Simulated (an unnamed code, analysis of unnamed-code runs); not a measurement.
# V_Cl (0) in a 96-atom cell of AlClO (Pmmn), part 2 of 2

One charge state (0) of a vacancy in AlClO (Pmmn), run in a cell of 96 host atoms with 1 Cl taken out.

unnamed code; plane-wave PAW DFT, PBEsol; relaxation and single points of a defect supercell.

So far: Set-up; Geometry, PBEsol.

## Step 3: Single point

Level of this step: plane-wave PAW DFT, PBEsol; single point of a neutral defect supercell on the structure relaxed with PBEsol (unnamed code).

This run also reports how far each state near the gap is spread, and the spin density at the nuclei.

File q0_M1.point/input.yaml:

```yaml
crystal:
  checkpoint: "../q0_M1.relax_smeared.run"
  host: checkpoint
basis:
  ecutwfc: 420
  xc_grid: 2
hamiltonian:
  xc: pbesol
kpoints:
  mp_grid: { grid: [1, 1, 1] }
magnetization:
  spin_polarized: true
  initial_magnetization: 1
  spin_locking: { lock_magnetization: hard }
scf:
  occupations: { method: fermi_dirac, width: 0.01 }
  max_iter: 80
output:
  forces: true
  eigenvalues: true
  charged_corrections:
    epsilon: [3.43, 2.94, 3.12]
    static_epsilon: [9.45, 5.08, 4.65]
    defect_position: [0.5, 0.5, 0.349181]
  eigenstates: { localisation: true }
  populations: true
  efg: {}
  band_densities: [{ bands: [v1, v1] }, { bands: [c1, c1] }]
  write_density: true
  write_potential: true
  volumetric_format: npy
checkpoint:
  read: "../q0_M1.relax_smeared.run"
  write: "../q0_M1.point.run"
  compress: false
  write_wavefunctions: false
  write_every: 100000
```

Run with:

```console
$ dft run input.yaml --threads 4 --pin off --max-ram 7536MiB --backend cpu --events-out ev --progress --plain --runs-dir out
```

Numbers of over 12 decimals in the logs are rounded to 6 here.

What it wrote:

```text
[...]
crystal.checkpoint: the structure is that of <dir>, a `relax` run, at its step 9: its result, under pbesol at a charge of 0 e; 95 atoms read, 0 with a starting moment; crystal.structure_sha256 for this input is
[...]
Crystal: 95 atoms, lattice volume = 1514.119 Å³
Basis set: ecut = 420 eV, 29527 PW (Γ), exchange–correlation on 144×144×240 points (8 copies of the dense FFT grid, shifted against one another)
Bands: 348, of which v1, the nominal top of the filled ones, is band 253 counted from 1 (252 counted from 0)
Symmetry: 1 space group operations
[...]
k-points: 1
[...]
Starting moments: Σ|m| = 1 μB on 95 of 95 sites; this step starts from the density that it was given
[...]
SCF iter   1: F=—  HF=-67762.162189 eV  |F-HF|=—  |Δ(HF+E_count)|=         —  Δρ=4.99e-7 (↑4.96e-7 ↓4.99e-7)  dr2=2.16e-8  dr2_m=3.59e-11  M=1.000 μB ∫|m|=1.034 μB  β_m=0.30  ethr=1.38e-11  ⟨swp⟩=4.5  Hψ=1663  notcnv=0
[...]
SCF iter   2: F=-67762.162189 eV  HF=-67762.162189 eV  |F-HF|=2.53e-8  |Δ(HF+E_count)|=   1.47e-8  Δρ=3.78e-7 (↑3.78e-7 ↓3.77e-7)  dr2=1.29e-8  dr2_m=2.06e-11  M=1.000 μB ∫|m|=1.034 μB  ethr=4.27e-12  ⟨swp⟩=7.0  Hψ=3245  notcnv=0
SCF 1 converged in 2 iterations: F = -67762.162189 eV  dr2 = 1.29e-8
[...]
SCF converged after 2 iterations
Magnetization: 1.0000 μB (253.0000 up, 252.0000 down)
Absolute magnetization: 1.0380 μB (∫|ρ↑−ρ↓|, with the PAW one-centre terms)
[...]
Per-site moments (μB) at R_I (Å): [(0.000261121, 0.771134), (0.000260867, 0.771150), (1.2530004234109523e-5, 0.771336), [... 92 left out ...]
Free energy (F): -67762.162189 eV
[...]
Internal energy: -67762.162189 eV  (E = F + TS)
E sigma→0 (E₀):  -67762.162189 eV
Fermi energy:    6.726505 (↑ 7.366079, ↓ 5.190220) eV
[...]
--- Forces (eV/Å), atoms counted from 1 ---
  atom   1  Al     0.00181311    -0.00250669     0.00040579
  atom   2  Al    -0.00017309    -0.00020278     0.00244369
  [... 23 atoms left out ...]
  atom  26  Al    -0.00133602    -0.00023561     0.00170140
  [... 3 atoms left out ...]
  atom  30  Cl    -0.00115571     0.00003974    -0.00063892
  [... 3 atoms left out ...]
  atom  34  O      0.00046010     0.00190280    -0.00151504
  [... 14 atoms left out ...]
  atom  49  Al     0.00330122     0.00155991     0.00259890
  [... 4 atoms left out ...]
  atom  54  Cl     0.00115310     0.00005549    -0.00068524
  [... 2 atoms left out ...]
  atom  57  O      0.00078639     0.00180772    -0.00289834
  [... 19 atoms left out ...]
  atom  77  Cl     0.00155292     0.00011059    -0.00207048
  [... 2 atoms left out ...]
  atom  80  O      0.00030777    -0.00288521    -0.00294872
  atom  81  O     -0.00177725    -0.00133223    -0.00171989
  [... 12 atoms left out ...]
  atom  94  O      0.00119245    -0.00033364     0.00300293
  [... 1 atom left out ...]
  max |Σ_I F_I| component: 7.18e-6 eV/Å
--- PAW observables at the nuclei: V_zz in 10²¹ V/m², potentials from the cell's mean, atoms counted from 1 ---
  [... 50 lines on atoms farther from the defect left out ...]
  atom  26  Al V_zz =    -1.908907   η = 0.6849   by run symmetry: allowed
            electrostatic potential = -1225.359709 V   contact ρ = 10038.584456 e/Å³   contact ρ_s (e/Å³): all electrons +2.348024, valence +2.379854
  [... 6 lines on atoms farther from the defect left out ...]
  atom  30  Cl V_zz =   -11.530973   η = 0.4956   by run symmetry: allowed
[...]
atom  34  O  V_zz =    +1.742946   η = 0.8625   by run symmetry: allowed
[...]
atom  49  Al V_zz =    -1.911441   η = 0.6840   by run symmetry: allowed
[...]
atom  54  Cl V_zz =   -11.530273   η = 0.4962   by run symmetry: allowed
[...]
atom  57  O  V_zz =    +1.744521   η = 0.8625   by run symmetry: allowed
[...]
atom  77  Cl V_zz =    -9.672876   η = 0.0559   by run symmetry: allowed
[...]
atom  80  O  V_zz =    +1.743530   η = 0.8615   by run symmetry: allowed
[...]
atom  81  O  V_zz =    +1.745761   η = 0.8627   by run symmetry: allowed
[...]
atom  94  O  V_zz =    +1.729370   η = 0.1173   by run symmetry: allowed
[...]
--- Band table (eV) ---
[...]
--- Löwdin populations: 95 sites ---
  site symbol       q [e]    m [muB]
     0     Al      1.8841     0.0017
     1     Al      1.8842     0.0017
  [... 23 atoms left out ...]
    25     Al      1.9874     0.3522
  [... 3 atoms left out ...]
    29     Cl      7.1727     0.0201
  [... 3 atoms left out ...]
    33      O      6.8039     0.0126
  [... 14 atoms left out ...]
    48     Al      1.9875     0.3523
  [... 4 atoms left out ...]
    53     Cl      7.1727     0.0201
  [... 2 atoms left out ...]
    56      O      6.8039     0.0126
  [... 19 atoms left out ...]
    76     Cl      7.1793     0.0019
  [... 2 atoms left out ...]
    79      O      6.8039     0.0126
    80      O      6.8039     0.0126
  [... 12 atoms left out ...]
    93      O      6.7996     0.0841
  [... 1 atom left out ...]
  spilling = 0.008316 (of n_electrons = 505.000000)
--- Band densities, each state counted as filled ---
  window                                       electrons  max residual (eV)  cut levels
  bands: [v1, v1]                    1.000000 + 1.000000             7.8e-5           0
  bands: [c1, c1]                    1.000000 + 1.000000             2.7e-5           0
```

Run time: 16 s. Hardware: 4 threads of Intel Xeon 6975P-C (Granite Rapids), shared host; peak memory 2.9 GiB.

From eigenstates.tsv, first k-point; energies on the run's zero. The participation number counts the atoms that a state is spread over, of 95; bands count from 0.

| spin | band | energy (eV) | occupation | participation | largest share on | share |
| --- | --- | --- | --- | --- | --- | --- |
| down | 246 | 2.742 | 1.00 | 9.8 | Cl19 | 0.11 |
| down | 247 | 2.748 | 1.00 | 33.0 | Cl6 | 0.04 |
| down | 248 | 2.817 | 1.00 | 7.2 | Cl29 | 0.18 |
| down | 249 | 2.942 | 1.00 | 8.7 | Cl32 | 0.12 |
| down | 250 | 2.944 | 1.00 | 8.7 | Cl41 | 0.12 |
| down | 251 | 2.949 | 1.00 | 8.7 | Cl68 | 0.13 |
| down | 252 | 7.424 | 0.00 | 6.8 | Al26 | 0.25 |
| down | 253 | 8.773 | 0.00 | 78.4 | Al26 | 0.02 |
| down | 254 | 9.461 | 0.00 | 75.9 | Al15 | 0.02 |
| down | 255 | 9.748 | 0.00 | 68.0 | Al27 | 0.03 |
| down | 256 | 9.787 | 0.00 | 27.1 | Al76 | 0.07 |
| up | 247 | 2.748 | 1.00 | 33.1 | Cl29 | 0.04 |
| up | 248 | 2.809 | 1.00 | 7.2 | Cl29 | 0.19 |
| up | 249 | 2.942 | 1.00 | 8.7 | Cl32 | 0.12 |
| up | 250 | 2.944 | 1.00 | 8.7 | Cl41 | 0.12 |
| up | 251 | 2.948 | 1.00 | 8.7 | Cl68 | 0.13 |
| up | 252 | 6.029 | 1.00 | 5.2 | Al26 | 0.29 |
| up | 253 | 8.703 | 0.00 | 86.1 | Cl17 | 0.02 |
| up | 254 | 9.417 | 0.00 | 84.3 | Al15 | 0.02 |
| up | 255 | 9.432 | 0.00 | 5.8 | Al26 | 0.27 |
| up | 256 | 9.727 | 0.00 | 71.0 | Al25 | 0.03 |
| up | 257 | 9.787 | 0.00 | 27.0 | Al76 | 0.07 |

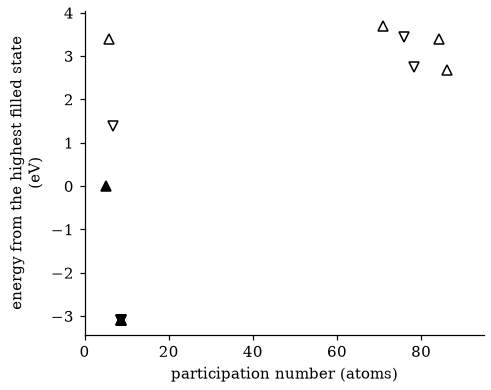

States next to the filling edge at the first k-point: energy against spread. Filled marks are occupied, open marks empty; triangles up and down are the spins.

Under PBEsol at the zone centre alone, the highest filled state is spin up, spread over 5 of 95 atoms, and the lowest empty one, 1.40 eV above it, is spin down, spread over 7 of 95 atoms.

Valence electrons by atom (Löwdin), nearest atoms first, with the excess over far atoms of the same element, which can also hold differences between inequivalent host sites (the log counts sites from 0):

| atom | distance from the centre (Å) | electrons | excess |
| --- | --- | --- | --- |
| Al26 | 2.27 | 1.987 | 0.103 |
| Al49 | 2.28 | 1.987 | 0.103 |
| O94 | 2.99 | 6.800 | -0.005 |
| Cl30 | 3.01 | 7.173 | -0.005 |
| Cl54 | 3.02 | 7.173 | -0.005 |
| O80 | 3.20 | 6.804 | -0.001 |
| O34 | 3.20 | 6.804 | -0.001 |
| O81 | 3.21 | 6.804 | -0.001 |

The largest moments in the atoms' spheres: O94 0.07, Al49 0.04, Al26 0.04, Cl54 0.02, Cl30 0.02, O57 0.01 μB.

Contact couplings A = (2/3) μ0 ge μB gN μN ρs / (2S h), for each element's most abundant magnetic isotope:

| atom | isotope | distance from the centre (Å) | contact spin density (e/Å³) | A (MHz) |
| --- | --- | --- | --- | --- |
| Al49 | 27Al | 2.28 | 2.35 | 406.0 |
| Al26 | 27Al | 2.27 | 2.35 | 405.6 |
| O94 | 17O | 2.99 | 0.799 | -71.8 |
| Cl30 | 35Cl | 3.01 | 0.612 | 39.8 |
| Cl54 | 35Cl | 3.02 | 0.612 | 39.8 |
| O57 | 17O | 3.21 | 0.294 | -26.4 |
| O81 | 17O | 3.21 | 0.294 | -26.4 |
| O80 | 17O | 3.20 | 0.294 | -26.4 |
| O34 | 17O | 3.20 | 0.294 | -26.4 |
| Cl5 | 35Cl | 6.27 | 0.241 | 15.6 |

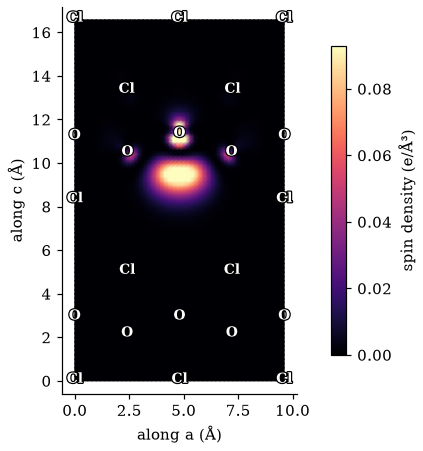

Spin density in the ac plane at fractional y = 0.500, through the centre, with atoms of Cl and O within 0.45 Å of it.

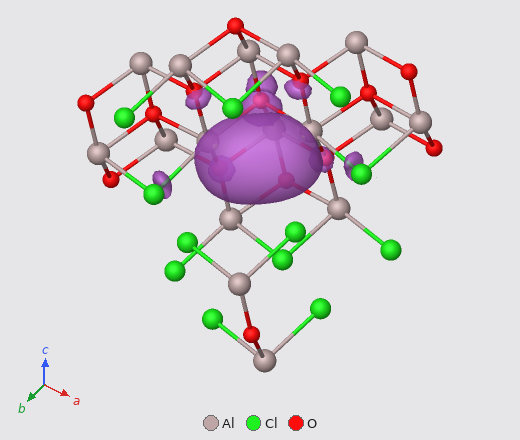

Surface of spin density = 0.015 e/Å³, which holds about 70 % of the integral of its size. Atoms within 5.5 Å of the centre are drawn.

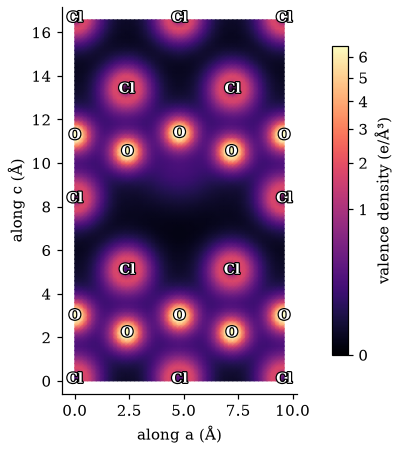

Valence density in the ac plane at fractional y = 0.500, through the centre, with atoms of Cl and O within 0.45 Å of it. It is the smooth field of the valence electrons, not physical close to the nuclei. The colour scale is stretched toward low values.

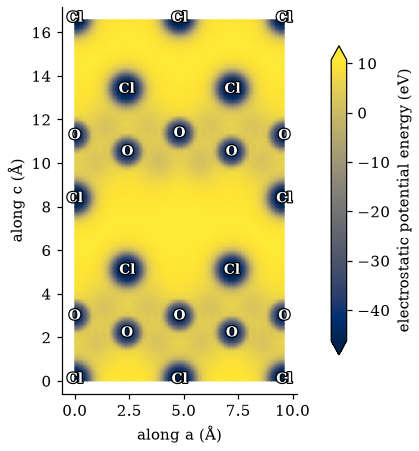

Electrostatic potential energy in the ac plane at fractional y = 0.500, through the centre, with atoms of Cl and O within 0.45 Å of it. With pseudopotentials it is smooth inside the atoms' cores, unlike the true potential.

From the caveats of place-levels on the PBEsol run of this state at the zone centre alone, each cut to its opening words:

- charge 0 (1 μB): its only k-point is the zone centre, where a defect's energies can be off by tenths of an eV or more
- charge 0 (1 μB): flagged: stability check not made

## Step 4: Summary of results

* charge: 0
* total moment: 1.00 μB, locked in the input
* energy gained in the first finished relaxation of this state as set up: 4.56 eV, from the randomly displaced start
* largest displacement from the ideal sites: 0.12 Å
* atoms nearest to the centre: Al 2.27, Al 2.28, O 2.99, Cl 3.01, Cl 3.02, O 3.20, O 3.20, O 3.21, O 3.21 Å
* highest filled state at the first k-point: spin up, spread over 5 of 95 atoms
* lowest empty state at the first k-point: 1.40 eV above it, spin down, spread over 7 of 95 atoms
* largest contact hyperfine coupling: 406 MHz (27Al, Al49)

**Reading.** At charge 0 the cell relaxes by 4.56 eV from its start (a figure that depends in part on that start) in its first finished relaxation; after the last one (PBEsol) atoms stand up to 0.12 Å from the ideal sites; at the first k-point the highest filled state is spread over 5 of 95 atoms and the lowest empty one lies 1.40 eV above it. place-levels (PBEsol) holds charge 0 at 1 μB. The energy fell by 4.562 eV from the randomly displaced start; against the sites as typed, Cl54 ends farthest off, by 0.12 Å, once the mean shift is taken out. Keep in mind: sampling at the zone centre alone can move energies of charged and open-shell states by tenths of an eV or more in cells of this size; PBEsol makes the gap too small and tends to spread out bound carriers.

[Logs are printed without paths, hosts, clocks, repeated set-up lines and the standing remarks that a program may print on its own settings, such as how far it seeks lower states.]

[Hosts, paths, dates, database ids (printed as entryN), source tags and the programs' standing remarks are cut or masked in the printed files.]

[A defect's name tells the site on which it was built; relaxed atoms can leave that site.]

[For some hosts the program warned that the k-mesh of the response run may be too coarse for force constants and the static dielectric constant; such warnings are not shown here.]
